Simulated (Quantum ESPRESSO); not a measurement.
## Yb: band-structure run (part 1 of 3)

The run: band-structure run of Yb (P6₃/mmc, 2 atoms in the cell). Method and program: Kohn-Sham DFT of a periodic cell, LDA, SSSP 1.3 efficiency PBE, spin-polarised (Quantum ESPRESSO 7.5).

The structure derives from an entry of the Crystallography Open Database.

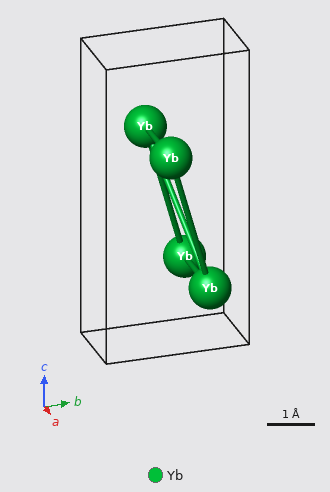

Fig. 1: The input geometry (ball-and-stick view of the cell of the calculation, repeated 2 × 1 × 1, seen at an oblique angle).

## Input file
```
&CONTROL
  calculation = 'scf'
  prefix = 'pwscf'
  outdir = './tmp'
  pseudo_dir = './pseudo'
  tprnfor = .true.
  tstress = .true.
  disk_io = 'low'
/
&SYSTEM
  ibrav = 0
  celldm(1) = 8
  nat = 2
  ntyp = 1
  ecutwfc = 55
  ecutrho = 440
  nbnd = 36
  input_dft = 'pz'
  occupations = 'smearing'
  smearing = 'fd'
  degauss = 0.00367493
  nspin = 2
  starting_magnetization(1) = 0.0417
/
&ELECTRONS
  conv_thr = 4d-10
  electron_maxstep = 120
  mixing_beta = 0.3
/
ATOMIC_SPECIES
Yb   173.0540 Yb.paw.z_24.atompaw.wentzcovitch.v1.2.upf
CELL_PARAMETERS alat
  0.9164935488669   0.0000000000000   0.0000000000000
 -0.4582467744335   0.7937066957131   0.0000000000000
  0.0000000000000   0.0000000000000   1.5084502574060
ATOMIC_POSITIONS crystal
Yb     0.6666666667    0.3333333333    0.7500000000
Yb     0.3333333333    0.6666666667    0.2500000000
K_POINTS automatic
8 8 4 0 0 0
```

## File bands.in
```
&CONTROL
  calculation = 'bands'
  prefix = 'pwscf'
  outdir = './tmp'
  pseudo_dir = './pseudo'
  disk_io = 'low'
  verbosity = 'high'
/
&SYSTEM
  ibrav = 0
  celldm(1) = 8
  nat = 2
  ntyp = 1
  ecutwfc = 55
  ecutrho = 440
  nbnd = 36
  input_dft = 'pz'
  occupations = 'smearing'
  smearing = 'fd'
  degauss = 0.00367493
  nspin = 2
  starting_magnetization(1) = 0.0417
/
&ELECTRONS
  conv_thr = 1d-08
  electron_maxstep = 120
  mixing_beta = 0.3
  diago_full_acc = .true.
  startingwfc = 'random'
/
ATOMIC_SPECIES
Yb   173.0540 Yb.paw.z_24.atompaw.wentzcovitch.v1.2.upf
CELL_PARAMETERS alat
  0.9164935488669   0.0000000000000   0.0000000000000
 -0.4582467744335   0.7937066957131   0.0000000000000
  0.0000000000000   0.0000000000000   1.5084502574060
ATOMIC_POSITIONS crystal
Yb     0.6666666667    0.3333333333    0.7500000000
Yb     0.3333333333    0.6666666667    0.2500000000
K_POINTS crystal
60
 0.0000000000  0.0000000000  0.0000000000 1
 0.0625000000  0.0000000000  0.0000000000 1
 0.1250000000  0.0000000000  0.0000000000 1
 0.1875000000  0.0000000000  0.0000000000 1
 0.2500000000  0.0000000000  0.0000000000 1
 0.3125000000  0.0000000000  0.0000000000 1
 0.3750000000  0.0000000000  0.0000000000 1
 0.4375000000  0.0000000000  0.0000000000 1
 0.5000000000  0.0000000000  0.0000000000 1
 0.4583333333  0.0833333333  0.0000000000 1
 0.4166666667  0.1666666667  0.0000000000 1
 0.3750000000  0.2500000000  0.0000000000 1
 0.3333333333  0.3333333333  0.0000000000 1
 0.2962962963  0.2962962963  0.0000000000 1
 0.2592592593  0.2592592593  0.0000000000 1
 0.2222222222  0.2222222222  0.0000000000 1
 0.1851851852  0.1851851852  0.0000000000 1
 0.1481481481  0.1481481481  0.0000000000 1
 0.1111111111  0.1111111111  0.0000000000 1
 0.0740740741  0.0740740741  0.0000000000 1
 0.0370370370  0.0370370370  0.0000000000 1
 0.0000000000  0.0000000000  0.0000000000 1
 0.0000000000  0.0000000000  0.1250000000 1
 0.0000000000  0.0000000000  0.2500000000 1
 0.0000000000  0.0000000000  0.3750000000 1
 0.0000000000  0.0000000000  0.5000000000 1
 0.0625000000  0.0000000000  0.5000000000 1
 0.1250000000  0.0000000000  0.5000000000 1
 0.1875000000  0.0000000000  0.5000000000 1
 0.2500000000  0.0000000000  0.5000000000 1
 0.3125000000  0.0000000000  0.5000000000 1
 0.3750000000  0.0000000000  0.5000000000 1
 0.4375000000  0.0000000000  0.5000000000 1
 0.5000000000  0.0000000000  0.5000000000 1
 0.4666666667  0.0666666667  0.5000000000 1
 0.4333333333  0.1333333333  0.5000000000 1
 0.4000000000  0.2000000000  0.5000000000 1
 0.3666666667  0.2666666667  0.5000000000 1
 0.3333333333  0.3333333333  0.5000000000 1
 0.3030303030  0.3030303030  0.5000000000 1
 0.2727272727  0.2727272727  0.5000000000 1
 0.2424242424  0.2424242424  0.5000000000 1
 0.2121212121  0.2121212121  0.5000000000 1
 0.1818181818  0.1818181818  0.5000000000 1
 0.1515151515  0.1515151515  0.5000000000 1
 0.1212121212  0.1212121212  0.5000000000 1
 0.0909090909  0.0909090909  0.5000000000 1
 0.0606060606  0.0606060606  0.5000000000 1
 0.0303030303  0.0303030303  0.5000000000 1
 0.0000000000  0.0000000000  0.5000000000 1
 0.5000000000  0.0000000000  0.5000000000 1
 0.5000000000  0.0000000000  0.3750000000 1
 0.5000000000  0.0000000000  0.2500000000 1
 0.5000000000  0.0000000000  0.1250000000 1
 0.5000000000  0.0000000000  0.0000000000 1
 0.3333333333  0.3333333333  0.0000000000 1
 0.3333333333  0.3333333333  0.1250000000 1
 0.3333333333  0.3333333333  0.2500000000 1
 0.3333333333  0.3333333333  0.3750000000 1
 0.3333333333  0.3333333333  0.5000000000 1
```

Machine: 1 thread of Arm Neoverse N1, 24 GiB of memory available, shared host.

Launched with:
```bash
OMP_NUM_THREADS=1 pw.x -in pw.in > pw.out
OMP_NUM_THREADS=1 pw.x -in bands.in > bands.out
```

## Log
```
This program is part of the open-source Quantum ESPRESSO suite
     for quantum simulation of materials; please cite
         "P. Giannozzi et al., J. Phys.:Condens. Matter 21 395502 (2009);
         "P. Giannozzi et al., J. Phys.:Condens. Matter 29 465901 (2017);
         "P. Giannozzi et al., J. Chem. Phys. 152 154105 (2020);
          URL
     in publications or presentations arising from this work. More details at

     file Yb.paw.z_24.atompaw.wentzcovitch.v1.2.upf: wavefunction(s)  6S 0P 5D 0D 4F 0F renormalized

     IMPORTANT: XC functional enforced from input :
     Exchange-correlation= PZ
                           (   1   1   0   0   0   0   0)
     Any further DFT definition will be discarded
     Please, verify this is what you really want

     Message from routine setup:
     using ibrav=0 with symmetry is DISCOURAGED, use correct ibrav instead

     G-vector sticks info
     --------------------
     sticks:   dense  smooth     PW     G-vecs:    dense   smooth      PW
     Sum        1639     817    241                87603    30981    4915

     Using Slab Decomposition

     bravais-lattice index     =            0
     lattice parameter (alat)  =       8.0000  a.u.
     unit-cell volume          =     561.8112 (a.u.)^3
     number of atoms/cell      =            2
     number of atomic types    =            1
     number of electrons       =        48.00
     number of Kohn-Sham states=           36
     kinetic-energy cutoff     =      55.0000  Ry
     charge density cutoff     =     440.0000  Ry
     scf convergence threshold =      4.0E-10
     mixing beta               =       0.3000
     number of iterations used =            8  plain     mixing
     Exchange-correlation= PZ
                           (   1   1   0   0   0   0   0)

     celldm(1)=   8.000000  celldm(2)=   0.000000  celldm(3)=   0.000000
     celldm(4)=   0.000000  celldm(5)=   0.000000  celldm(6)=   0.000000

     crystal axes: (cart. coord. in units of alat)
               a(1) = (   0.916494   0.000000   0.000000 )
               a(2) = (  -0.458247   0.793707   0.000000 )
               a(3) = (   0.000000   0.000000   1.508450 )

     reciprocal axes: (cart. coord. in units 2 pi/alat)
               b(1) = (  1.091115  0.629956 -0.000000 )
               b(2) = (  0.000000  1.259911  0.000000 )
               b(3) = (  0.000000 -0.000000  0.662932 )

     PseudoPot. # 1 for Yb read from file:
     Yb.paw.z_24.atompaw.wentzcovitch.v1.2.upf
     Pseudo is Projector augmented-wave + core cor, Zval = 24.0
     Generated using ATOMPAW code
     Shape of augmentation charge: BESSEL
     Using radial grid of 1117 points,  8 beta functions with:
                l(1) =   0
                l(2) =   0
                l(3) =   1
                l(4) =   1
                l(5) =   2
                l(6) =   2
                l(7) =   3
                l(8) =   3
     Q(r) pseudized with 0 coefficients

     atomic species   valence    mass     pseudopotential
     Yb               24.00   173.05400     Yb( 1.00)

     Starting magnetic structure
     atomic species   magnetization
     Yb              0.042

     24 Sym. Ops., with inversion, found (12 have fractional translation)

   Cartesian axes

     site n.     atom                  positions (alat units)
         1        Yb     tau(   1) = (   0.4582468   0.2645689   1.1313377  )
         2        Yb     tau(   2) = (  -0.0000000   0.5291378   0.3771126  )

     number of k points=    30  Fermi-Dirac smearing, width (Ry)=  0.0037
                       cart. coord. in units 2pi/alat
        k(    1) = (   0.0000000   0.0000000   0.0000000), wk =   0.0039062
        k(    2) = (   0.0000000   0.0000000   0.1657330), wk =   0.0078125
        k(    3) = (   0.0000000   0.0000000  -0.3314660), wk =   0.0039062
        k(    4) = (   0.0000000   0.1574889   0.0000000), wk =   0.0234375
        k(    5) = (   0.0000000   0.1574889   0.1657330), wk =   0.0468750
        k(    6) = (   0.0000000   0.1574889  -0.3314660), wk =   0.0234375
        k(    7) = (   0.0000000   0.3149778   0.0000000), wk =   0.0234375
        k(    8) = (   0.0000000   0.3149778   0.1657330), wk =   0.0468750
        k(    9) = (   0.0000000   0.3149778  -0.3314660), wk =   0.0234375
        k(   10) = (   0.0000000   0.4724667   0.0000000), wk =   0.0234375
        k(   11) = (   0.0000000   0.4724667   0.1657330), wk =   0.0468750
        k(   12) = (   0.0000000   0.4724667  -0.3314660), wk =   0.0234375
        k(   13) = (   0.0000000  -0.6299556   0.0000000), wk =   0.0117188
        k(   14) = (   0.0000000  -0.6299556   0.1657330), wk =   0.0234375
        k(   15) = (   0.0000000  -0.6299556  -0.3314660), wk =   0.0117188
        k(   16) = (   0.1363894   0.2362334   0.0000000), wk =   0.0234375
        k(   17) = (   0.1363894   0.2362334   0.1657330), wk =   0.0468750
        k(   18) = (   0.1363894   0.2362334  -0.3314660), wk =   0.0234375
        k(   19) = (   0.1363894   0.3937223   0.0000000), wk =   0.0468750
        k(   20) = (   0.1363894   0.3937223   0.1657330), wk =   0.0937500
        k(   21) = (   0.1363894   0.3937223  -0.3314660), wk =   0.0468750
        k(   22) = (   0.1363894   0.5512112   0.0000000), wk =   0.0468750
        k(   23) = (   0.1363894   0.5512112   0.1657330), wk =   0.0937500
        k(   24) = (   0.1363894   0.5512112  -0.3314660), wk =   0.0468750
        k(   25) = (   0.2727788   0.4724667   0.0000000), wk =   0.0234375
        k(   26) = (   0.2727788   0.4724667   0.1657330), wk =   0.0468750
        k(   27) = (   0.2727788   0.4724667  -0.3314660), wk =   0.0234375
        k(   28) = (   0.2727788   0.6299556   0.0000000), wk =   0.0234375
        k(   29) = (   0.2727788   0.6299556   0.1657330), wk =   0.0468750
        k(   30) = (   0.2727788   0.6299556  -0.3314660), wk =   0.0234375

     Dense  grid:    87603 G-vectors     FFT dimensions: (  50,  50,  90)

     Smooth grid:    30981 G-vectors     FFT dimensions: (  36,  36,  60)

     Generating pointlists ...
     new r_m :   0.3781 (alat units)  3.0244 (a.u.) for type    1

     Initial potential from superposition of free atoms

     starting charge      47.9920, renormalised to      48.0000
     Starting wfcs are   64 randomized atomic wfcs

     Self-consistent Calculation

     iteration #  1     ecut=    55.00 Ry     beta= 0.30
     Davidson diagonalization with overlap
     ethr =  1.00E-02,  avg # of iterations =  5.8

     total energy              =   -1987.71221842 Ry
     estimated scf accuracy    <       0.68811329 Ry

     total magnetization       =     0.12 Bohr mag/cell
     absolute magnetization    =     0.12 Bohr mag/cell

     iteration #  2     ecut=    55.00 Ry     beta= 0.30
     Davidson diagonalization with overlap
     ethr =  1.43E-03,  avg # of iterations =  2.5

     total energy              =   -1987.15859139 Ry
     estimated scf accuracy    <       3.84261470 Ry

     total magnetization       =     3.53 Bohr mag/cell
     absolute magnetization    =     3.55 Bohr mag/cell

     iteration #  3     ecut=    55.00 Ry     beta= 0.30
     Davidson diagonalization with overlap
     ethr =  1.43E-03,  avg # of iterations =  2.2

     total energy              =   -1988.05223940 Ry
     estimated scf accuracy    <       0.33280471 Ry

     total magnetization       =     0.09 Bohr mag/cell
     absolute magnetization    =     0.09 Bohr mag/cell

     iteration #  4     ecut=    55.00 Ry     beta= 0.30
     Davidson diagonalization with overlap
     ethr =  6.93E-04,  avg # of iterations =  1.2

     total energy              =   -1987.96090197 Ry
     estimated scf accuracy    <       0.19942512 Ry

     total magnetization       =     0.07 Bohr mag/cell
     absolute magnetization    =     0.08 Bohr mag/cell

     iteration #  5     ecut=    55.00 Ry     beta= 0.30
     Davidson diagonalization with overlap
     ethr =  4.15E-04,  avg # of iterations =  2.2

     total energy              =   -1988.02099942 Ry
     estimated scf accuracy    <       0.18905562 Ry

     total magnetization       =     0.73 Bohr mag/cell
     absolute magnetization    =     0.77 Bohr mag/cell

     iteration #  6     ecut=    55.00 Ry     beta= 0.30
     Davidson diagonalization with overlap
     ethr =  3.94E-04,  avg # of iterations =  1.0

     total energy              =   -1988.00266652 Ry
     estimated scf accuracy    <       0.25755203 Ry

     total magnetization       =     0.78 Bohr mag/cell
     absolute magnetization    =     0.82 Bohr mag/cell

     iteration #  7     ecut=    55.00 Ry     beta= 0.30
     Davidson diagonalization with overlap
     ethr =  3.94E-04,  avg # of iterations =  1.2

     total energy              =   -1988.01441721 Ry
     estimated scf accuracy    <       0.02356318 Ry

     total magnetization       =     0.22 Bohr mag/cell
     absolute magnetization    =     0.27 Bohr mag/cell

     iteration #  8     ecut=    55.00 Ry     beta= 0.30
     Davidson diagonalization with overlap
     ethr =  4.91E-05,  avg # of iterations =  1.6

     total energy              =   -1988.00528547 Ry
     estimated scf accuracy    <       0.14680297 Ry

     total magnetization       =     0.39 Bohr mag/cell
     absolute magnetization    =     0.45 Bohr mag/cell

     iteration #  9     ecut=    55.00 Ry     beta= 0.30
     Davidson diagonalization with overlap
     ethr =  4.91E-05,  avg # of iterations =  1.2

     total energy              =   -1988.01666899 Ry
     estimated scf accuracy    <       0.01295962 Ry

     total magnetization       =     0.17 Bohr mag/cell
     absolute magnetization    =     0.22 Bohr mag/cell

     iteration # 10     ecut=    55.00 Ry     beta= 0.30
     Davidson diagonalization with overlap
     ethr =  2.70E-05,  avg # of iterations =  2.6

     total energy              =   -1988.06898293 Ry
     estimated scf accuracy    <       0.61899537 Ry

     total magnetization       =     1.13 Bohr mag/cell
     absolute magnetization    =     1.18 Bohr mag/cell

     iteration # 11     ecut=    55.00 Ry     beta= 0.30
     Davidson diagonalization with overlap
     ethr =  2.70E-05,  avg # of iterations =  2.0

     total energy              =   -1988.00119304 Ry
     estimated scf accuracy    <       1.62940541 Ry

     total magnetization       =     2.17 Bohr mag/cell
     absolute magnetization    =     2.18 Bohr mag/cell

     iteration # 12     ecut=    55.00 Ry     beta= 0.30
     Davidson diagonalization with overlap
     ethr =  2.70E-05,  avg # of iterations =  2.0

     total energy              =   -1987.97608201 Ry
     estimated scf accuracy    <       0.29472588 Ry

     total magnetization       =     0.89 Bohr mag/cell
     absolute magnetization    =     0.97 Bohr mag/cell

     iteration # 13     ecut=    55.00 Ry     beta= 0.30
     Davidson diagonalization with overlap
     ethr =  2.70E-05,  avg # of iterations =  2.6

     total energy              =   -1988.00529131 Ry
     estimated scf accuracy    <       0.01845391 Ry

     total magnetization       =     0.09 Bohr mag/cell
     absolute magnetization    =     0.18 Bohr mag/cell

     iteration # 14     ecut=    55.00 Ry     beta= 0.30
     Davidson diagonalization with overlap
     ethr =  2.70E-05,  avg # of iterations =  1.0

     total energy              =   -1988.00806465 Ry
     estimated scf accuracy    <       0.01717959 Ry

     total magnetization       =     0.11 Bohr mag/cell
     absolute magnetization    =     0.21 Bohr mag/cell

     iteration # 15     ecut=    55.00 Ry     beta= 0.30
     Davidson diagonalization with overlap
     ethr =  2.70E-05,  avg # of iterations =  1.0

     total energy              =   -1988.00964330 Ry
     estimated scf accuracy    <       0.01939224 Ry

     total magnetization       =     0.06 Bohr mag/cell
     absolute magnetization    =     0.14 Bohr mag/cell

     iteration # 16     ecut=    55.00 Ry     beta= 0.30
     Davidson diagonalization with overlap
     ethr =  2.70E-05,  avg # of iterations =  1.0

     total energy              =   -1988.00902958 Ry
     estimated scf accuracy    <       0.00786424 Ry

     total magnetization       =     0.02 Bohr mag/cell
     absolute magnetization    =     0.06 Bohr mag/cell

     iteration # 17     ecut=    55.00 Ry     beta= 0.30
     Davidson diagonalization with overlap
     ethr =  1.64E-05,  avg # of iterations =  1.1

     total energy              =   -1988.00764862 Ry
     estimated scf accuracy    <       0.00194273 Ry

     total magnetization       =     0.02 Bohr mag/cell
     absolute magnetization    =     0.06 Bohr mag/cell

     iteration # 18     ecut=    55.00 Ry     beta= 0.30
     Davidson diagonalization with overlap
     ethr =  4.05E-06,  avg # of iterations =  2.7

     total energy              =   -1988.00888931 Ry
     estimated scf accuracy    <       0.01278890 Ry

     total magnetization       =    -0.19 Bohr mag/cell
     absolute magnetization    =     0.20 Bohr mag/cell
```
